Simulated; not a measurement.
Single-point calculation, with input and output: TiCo

TiCo (Pm-3m, 2 atoms in the cell), computed with DFT, PBE, all-electron LAPW, scalar-relativistic, spin-polarised.

The structure derives from a Materials Project entry. It belongs to a series of runs on one base structure; here: moments start +-, LAPW. Figures and captions count atoms from 1; the log counts them from 0 in places.

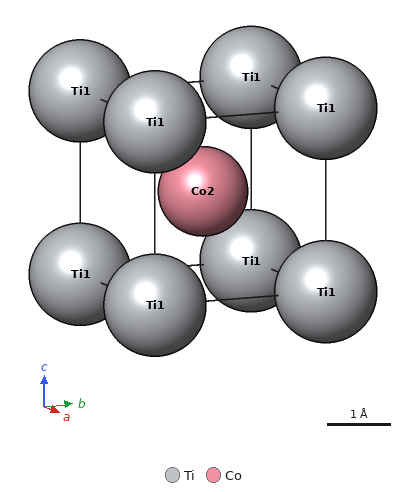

Figure 1. The structure (spheres-only view of the cell of the calculation, seen slightly off an axis; atoms are numbered from 1 in the order of the input).

### Input
```yaml
crystal:
  lattice:
    - [2.98611099, 0.0, 0.0]
    - [0.0, 2.98611099, 0.0]
    - [0.0, 0.0, 2.98611099]
  atoms:
    - { symbol: Ti, position: [0.0, 0.0, 0.0], spin: 1.0 }
    - { symbol: Co, position: [0.5, 0.5, 0.5], spin: -2.0 }
magnetization:
  spin_polarized: true
kpoints:
  mp_grid: { grid: [13, 13, 13] }
scf:
  occupations: { method: fermi_dirac, width: 0.03 }
  lower_state_search: "off"
hamiltonian:
  xc: pbe
  pseudopotentials: { kind: all_electron, lapw: { basis_error: 0.001 } }
output:
  forces: true
  stress: true
  eigenvalues: true
  populations: true
```

Launched with:
```bash
dft run input.yaml --threads 1 --pin off --max-ram 3072MiB --backend cpu --events-out ev --progress --plain --runs-dir out
```

### What the program printed
```
Ti: projections on atomic orbitals take those of the free atom 1s2 2s2 2p6 3s2 3p6 3d2 4s2, of charge +0.00 (hamiltonian.pseudopotentials.projection_atoms)
Co: projections on atomic orbitals take those of the free atom 1s2 2s2 2p6 3s2 3p6 3d7 4s2, of charge +0.00 (hamiltonian.pseudopotentials.projection_atoms)
LAPW: plane waves up to 8.563 Å⁻¹, error target 1.0e-3 eV per atom; small_component_spin mean_spin; Ti in spheres of 1.288 Å, 12 of its electrons in bands, Dirac shells []; Co in spheres of 1.298 Å, 17 of its electrons in bands, Dirac shells [] (how accurate: hamiltonian.pseudopotentials.lapw.basis_error, Limitations)
Engine: dft, aarch64-unknown-linux-gnu
Pseudopotentials: kind: all_electron
Pseudopotential: Ti, LAPW, valence charge 12, lapw/all_electron/scalar/gaussian/Ti, Koelling and Harmon's equation, gaussian nucleus
Pseudopotential: Co, LAPW, valence charge 17, lapw/all_electron/scalar/gaussian/Co, Koelling and Harmon's equation, gaussian nucleus
Functional definition: PBE
  parameter kappa = 0.804
  parameter beta = 0.06672455060314922
  exchange = pbe_x(kappa = kappa, mu = beta*pi^2/3)
  correlation = pbe_c(beta = beta)
Crystal: 2 atoms, lattice volume = 26.627 Å³
Basis set: ecut = 279.3723131751071 eV, 257 PW (Γ), exchange–correlation at level 2
Bands: 20, of which v1, the nominal top of the filled ones, is band 15 counted from 1 (14 counted from 0)
Symmetry: 48 space group operations
Space group: Pm-3m (ITA 221), of the structure as read, at distance tolerance 3.0e-5 Å
Magnetic group: BNS 221.92 (UNI 1594), of the structure as read, at distance tolerance 3.0e-5 Å
k-points: 84 of 2197
Non-local potential: Ti, projectors of the file, none
Non-local potential: Co, projectors of the file, none
Initial density: superposition of atomic densities (chi_scale 0.1, normalization cell)
Starting moments: Σ|m| = 3 μB on 2 of 2 sites
Initial wavefunctions: plane waves of lowest kinetic energy (no species holds an atomic orbital)
Functional: x = pbe(κ = 0.804, μ = 0.2195149727645171), c = pbe(β = 0.06672455060314922)
iter 1 solved again at ethr=1.16e-2 eV; its pass at ethr=1.00e-1 eV (dr2=3.38e0 eV) is discarded
SCF iter   1: F=—  HF=-61152.437663 eV  |F-HF|=—  |Δ(HF+E_count)|=         —  Δρ=7.90e-2 (↑7.90e-2 ↓1.49e-2)  dr2=3.38e0  dr2_m=3.42e-1  M=-0.484 μB ∫|m|=1.199 μB  β_m=0.30  ethr=1.16e-2  ⟨swp⟩=2.0  Hψ=22891  notcnv=0
preconditioner: auto → none  [metal: Δε(μ)=0.002 eV  Ē_g=5.793 eV  σ=0.030 eV  W_gap=0.02  n_scr=6 (ndim 8)  ℏωp=25.9 eV  f_vac=0.000  D(μ)=2.28/eV (n_scr^D=26)  sad-step TF]
SCF iter   2: F=—  HF=-61154.746455 eV  |F-HF|=—  |Δ(HF+E_count)|=    2.31e0  Δρ=9.28e-2 (↑9.28e-2 ↓8.15e-2)  dr2=1.30e1  dr2_m=8.92e-3  M=-0.938 μB ∫|m|=2.541 μB  β_m=1.00  ethr=1.16e-2  ⟨swp⟩=2.1  Hψ=10441  notcnv=0
SCF iter   3: F=—  HF=-61151.706958 eV  |F-HF|=—  |Δ(HF+E_count)|=    3.04e0  Δρ=4.44e-2 (↑4.44e-2 ↓8.53e-3)  dr2=7.95e-1  dr2_m=1.45e-1  M=-0.637 μB ∫|m|=1.514 μB  β_m=0.30  ethr=1.16e-2  ⟨swp⟩=2.0  Hψ=10420  notcnv=0
iter 4 solved again at ethr=9.36e-5 eV; its pass at ethr=2.74e-3 eV (dr2=2.71e-2 eV) is discarded
SCF iter   4: F=—  HF=-61151.631773 eV  |F-HF|=—  |Δ(HF+E_count)|=   7.52e-2  Δρ=1.50e-2 (↑7.49e-3 ↓1.50e-2)  dr2=2.72e-2  dr2_m=2.96e-2  M=-0.816 μB ∫|m|=1.763 μB  β_m=0.30  ethr=9.36e-5  ⟨swp⟩=2.0  Hψ=17264  notcnv=0
SCF iter   5: F=—  HF=-61151.664410 eV  |F-HF|=—  |Δ(HF+E_count)|=         —  Δρ=1.75e-2 (↑1.75e-2 ↓7.24e-3)  dr2=4.89e-2  dr2_m=3.72e-2  M=-0.772 μB ∫|m|=1.550 μB  β_m=0.30  ethr=9.36e-5  ⟨swp⟩=2.1  Hψ=10438  notcnv=0
the basis was enlarged: its passes take 693.9 KiB over the memory plan, 2 of 2 planned eigensolver slots
SCF iter   6: F=—  HF=-61151.676243 eV  |F-HF|=—  |Δ(HF+E_count)|=   1.18e-2  Δρ=8.57e-3 (↑8.43e-3 ↓8.57e-3)  dr2=2.93e-5  dr2_m=1.76e-2  M=-0.820 μB ∫|m|=1.552 μB  β_m=1.00  ethr=9.36e-5  ⟨swp⟩=2.0  Hψ=10266  notcnv=0
SCF iter   7: F=—  HF=-61151.714829 eV  |F-HF|=—  |Δ(HF+E_count)|=   3.86e-2  Δρ=4.49e-3 (↑4.49e-3 ↓3.52e-3)  dr2=4.31e-4  dr2_m=3.91e-3  M=-0.843 μB ∫|m|=1.364 μB  β_m=0.30  ethr=1.01e-7  ⟨swp⟩=3.7  Hψ=12165  notcnv=0
SCF iter   8: F=—  HF=-61151.717374 eV  |F-HF|=—  |Δ(HF+E_count)|=   2.55e-3  Δρ=3.56e-3 (↑3.56e-3 ↓3.16e-3)  dr2=7.21e-5  dr2_m=2.75e-3  M=-0.847 μB ∫|m|=1.337 μB  β_m=0.30  ethr=1.01e-7  ⟨swp⟩=3.0  Hψ=10360  notcnv=0
Mixer restart at iter 8: flushing history
spin-set hold released at iteration 8 (site moments contracting): the magnetisation degrees of freedom join the quasi-Newton model from the next iteration; the mixer history was flushed
SCF iter   9: F=—  HF=-61151.719353 eV  |F-HF|=—  |Δ(HF+E_count)|=   1.98e-3  Δρ=3.21e-3 (↑2.28e-3 ↓3.21e-3)  dr2=4.09e-4  dr2_m=1.84e-3  M=-0.852 μB ∫|m|=1.318 μB  β_m=0.65  ethr=1.01e-7  ⟨swp⟩=2.7  Hψ=10157  notcnv=0
SCF iter  10: F=—  HF=-61151.866707 eV  |F-HF|=—  |Δ(HF+E_count)|=   1.47e-1  Δρ=2.48e-2 (↑2.48e-2 ↓1.16e-2)  dr2=5.76e-1  dr2_m=1.32e-2  M=-0.714 μB ∫|m|=1.001 μB  β_m=0.11  ethr=1.01e-7  ⟨swp⟩=4.0  Hψ=13770  notcnv=0  recentre
SCF iter  11: F=—  HF=-61151.722209 eV  |F-HF|=—  |Δ(HF+E_count)|=   1.44e-1  Δρ=2.16e-3 (↑1.55e-3 ↓2.16e-3)  dr2=1.75e-4  dr2_m=8.36e-4  M=-0.859 μB ∫|m|=1.259 μB  β_m=0.26  ethr=1.01e-7  ⟨swp⟩=4.0  Hψ=13773  notcnv=0
SCF iter  12: F=—  HF=-61151.724582 eV  |F-HF|=—  |Δ(HF+E_count)|=   2.37e-3  Δρ=2.41e-4 (↑2.16e-4 ↓2.41e-4)  dr2=1.00e-6  dr2_m=1.24e-5  M=-0.875 μB ∫|m|=1.141 μB  β_m=0.52  ethr=1.01e-7  ⟨swp⟩=3.2  Hψ=10862  notcnv=0
SCF iter  13: F=—  HF=-61151.724686 eV  |F-HF|=—  |Δ(HF+E_count)|=   1.04e-4  Δρ=1.56e-4 (↑1.56e-4 ↓1.47e-4)  dr2=1.52e-6  dr2_m=5.27e-6  M=-0.877 μB ∫|m|=1.135 μB  β_m=0.76  ethr=3.45e-9  ⟨swp⟩=3.0  Hψ=11161  notcnv=0
SCF iter  14: F=—  HF=-61151.724777 eV  |F-HF|=—  |Δ(HF+E_count)|=   9.14e-5  Δρ=7.90e-5 (↑7.90e-5 ↓5.33e-5)  dr2=4.74e-6  dr2_m=4.61e-7  M=-0.880 μB ∫|m|=1.121 μB  β_m=0.64  ethr=3.45e-9  ⟨swp⟩=3.8  Hψ=11654  notcnv=0
SCF iter  15: F=—  HF=-61151.724777 eV  |F-HF|=—  |Δ(HF+E_count)|=   4.44e-7  Δρ=6.24e-5 (↑6.24e-5 ↓3.46e-5)  dr2=2.07e-6  dr2_m=3.08e-7  M=-0.881 μB ∫|m|=1.120 μB  β_m=0.82  ethr=3.45e-9  ⟨swp⟩=3.0  Hψ=10143  notcnv=0
SCF iter  16: F=—  HF=-61151.724777 eV  |F-HF|=—  |Δ(HF+E_count)|=   1.35e-7  Δρ=1.10e-5 (↑1.10e-5 ↓9.09e-6)  dr2=5.26e-8  dr2_m=1.79e-8  M=-0.881 μB ∫|m|=1.119 μB  β_m=0.91  ethr=3.45e-9  ⟨swp⟩=2.4  Hψ=9610  notcnv=0
SCF iter  17: F=—  HF=-61151.724777 eV  |F-HF|=—  |Δ(HF+E_count)|=   2.01e-8  Δρ=5.32e-6 (↑3.02e-6 ↓5.32e-6)  dr2=2.54e-8  dr2_m=1.19e-9  M=-0.881 μB ∫|m|=1.119 μB  β_m=0.91  ethr=1.81e-10  ⟨swp⟩=2.1  Hψ=9557  notcnv=0
SCF iter  18: F=-61151.724777 eV  HF=-61151.724777 eV  |F-HF|=8.08e-8  |Δ(HF+E_count)|=   7.68e-9  Δρ=4.48e-6 (↑4.48e-6 ↓2.39e-6)  dr2=2.02e-8  dr2_m=3.84e-10  M=-0.881 μB ∫|m|=1.119 μB  ethr=8.75e-11  ⟨swp⟩=2.2  Hψ=9563  notcnv=0
SCF 1 converged in 18 iterations: F = -61151.724777 eV  dr2 = 2.02e-8
```

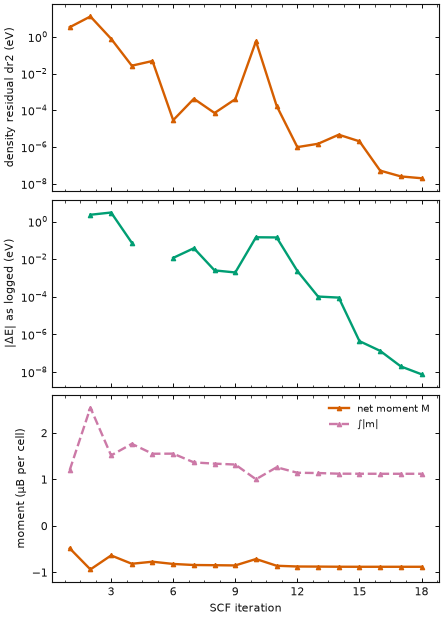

Figure 2. Convergence of the self-consistent field: density residual dr2, size of the energy change and magnetic moment against the SCF iteration. The residual falls unevenly and jumps up by a factor of two or more 5 times on the way down. The net moment goes from −0.5 to −0.9 μB per cell.

```
SCF converged after 18 iterations
Magnetization: -0.8807 μB (14.0597 up, 14.9403 down)
Absolute magnetization: 1.1194 μB (∫|ρ↑−ρ↓|)
Spin contamination: 0.0783 ħ² per cell (⟨S²⟩ above its minimum at these occupations)
Per-site moments (μB) at R_I (Å): [(0.05145021557088114, 1.2882478268664723), (-0.9939686791068976, 1.29780011045831)]
Free energy (F): -61151.724777 eV
Harris-Foulkes:  -61151.724777 eV  (|F-HF|=8.08e-8)
Internal energy: -61151.720842 eV  (E = F + TS)
E sigma→0 (E₀):  -61151.722809 eV
Entropy (-TS):   -0.003935 eV (-1.967 meV/atom)
Fermi energy:    17.074618 eV
--- Per-component energies (eV) ---
  E_band       = -392.733331
  E_kinetic    = 61940.003160
  E_xc         = -2772.881918
  E_electrostatic = -120318.842084  (all electrons and nuclei)
  E_smearing   = -0.003935  (= −TS)
  E_closure    = 0.000000  (closes the sum)
  E_atoms      = -61135.910313  (free atoms, spherical and without spin; not in F)
  Σ components = -61151.724777   (vs F -61151.724777, Δ=0.00e0)
  Basis errors (estimates in eV, not in F): energy 2.1e-4 per atom: plane waves 1.7e-4 (8.8e-5 summed), levels above the bands 3.7e-108, relativity 4.5e-9, radial functions 4.5e-5, core shells 7.1e-7; eigenvalues (radial functions only) 1.7e-6; not estimated: angular momenta, meshes, grids; target (lapw.basis_error) 1.0e-3; muffin-tin radii Ti 1.288 Å, Co 1.298 Å
--- Forces (eV/Å), atoms counted from 1 ---
  atom   1  Ti    -0.00000000    -0.00000000     0.00000000
  atom   2  Co    -0.00000000     0.00000000     0.00000000
  max |Σ_I F_I| component: 4.17e-30 eV/Å
--- Stress (GPa, compression-positive) ---
       -0.108392       0.000000       0.000000
        0.000000      -0.108392       0.000000
        0.000000       0.000000      -0.108392
  P = ⅓ Tr σ = -0.1084 GPa (-1.084 kbar)
--- Band table (eV; the first three rows and the last of 168) ---
  k-point 0 ↑: bands = ["-77.5123", "-40.8055", "-40.8055", "-40.8055", "-40.0371", "-16.1477", "-16.1477", "-16.1477", "9.3530", "13.5718", "13.5718", "15.7564", "15.7564", "15.7564", "18.1505", "18.1505", "19.8560", "19.8560", "19.8560", "25.9865"]
  k-point 1 ↑: bands = ["-77.5122", "-40.8085", "-40.8054", "-40.8054", "-40.0337", "-16.1654", "-16.1465", "-16.1465", "9.4705", "13.6251", "13.6285", "15.7480", "15.7480", "15.7785", "18.0833", "18.1753", "19.6897", "19.6897", "19.8287", "25.4293"]
  k-point 2 ↑: bands = ["-77.5120", "-40.8166", "-40.8050", "-40.8050", "-40.0241", "-16.2144", "-16.1431", "-16.1431", "9.8159", "13.7660", "13.7960", "15.7266", "15.7266", "15.8412", "17.8863", "18.2353", "19.2776", "19.2776", "19.7515", "24.1903"]
  k-point 83 ↓: bands = ["-78.6849", "-41.9710", "-41.9710", "-41.9710", "-39.9235", "-16.3440", "-16.3440", "-16.3440", "14.2070", "14.2622", "14.2622", "14.9078", "14.9078", "14.9573", "15.6679", "15.6679", "20.2172", "20.2172", "23.9928", "24.5880"]
--- Löwdin populations: 2 sites ---
  site symbol       q [e]    m [muB]
     0     Ti     21.8810     0.0601
     1     Co     26.7782    -0.9856
  spilling = 0.006954 (of n_electrons = 49.000000)
```

### File populations.tsv
```
# site	symbol	l	j	q_up	q_dn
# orbitals = lowdin
# n_electrons = 49.000000
# spilling = 0.006954
# projection_atom_Ti: 1s2 2s2 2p6 3s2 3p6 3d2 4s2
# projection_atom_Co: 1s2 2s2 2p6 3s2 3p6 3d7 4s2
0	Ti	0_1S	-	0.999990	0.999990
0	Ti	0_2S	-	0.999409	0.999415
0	Ti	0_3S	-	0.983851	0.984028
0	Ti	0_4S	-	0.464545	0.461748
0	Ti	1_2P	-	2.999993	2.999993
0	Ti	1_3P	-	2.997063	2.996843
0	Ti	2_3D	-	1.525717	1.468458
1	Co	0_1S	-	0.999990	0.999990
1	Co	0_2S	-	0.999493	0.999484
1	Co	0_3S	-	0.988084	0.987783
1	Co	0_4S	-	0.455624	0.482103
1	Co	1_2P	-	2.999994	2.999995
1	Co	1_3P	-	2.997691	2.997803
1	Co	2_3D	-	3.455423	4.414732
```

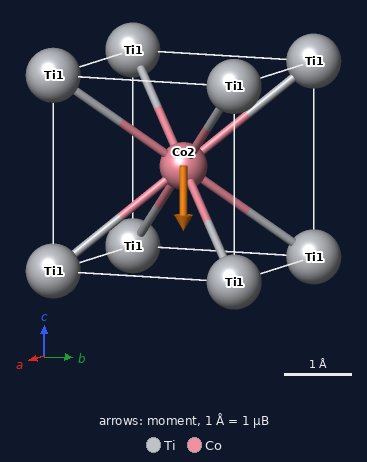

Figure 3. Magnetic moments of the sites as orange arrows (ball-and-stick view of the cell of the calculation, seen slightly off an axis; atoms are numbered from 1 in the order of the input); small moments hardly show. The run is collinear, so the axis drawn is arbitrary. Site moments: Co2 (−0.99 μB); Ti1 (0.05 μB). They are counted near the atoms and needn't add up to the moment of the cell.

### Results in brief

```tsv
quantity	value
outcome	converged
space group (tolerance 0.01 Å)	Pm-3m (221)
electrons in bands (core shells apart)	29
free energy	−61151.7248 eV
Fermi energy	17.075 eV
net moment of the cell	−0.88 μB
integrated absolute moment	1.12 μB
pressure	−0.11 GPa
largest force (length of the vector)	under 0.001 eV/Å
hardware	1 thread of Arm Neoverse N1, 24 GiB of memory available, shared host
wall time	92 s
peak memory	0.53 GiB
```
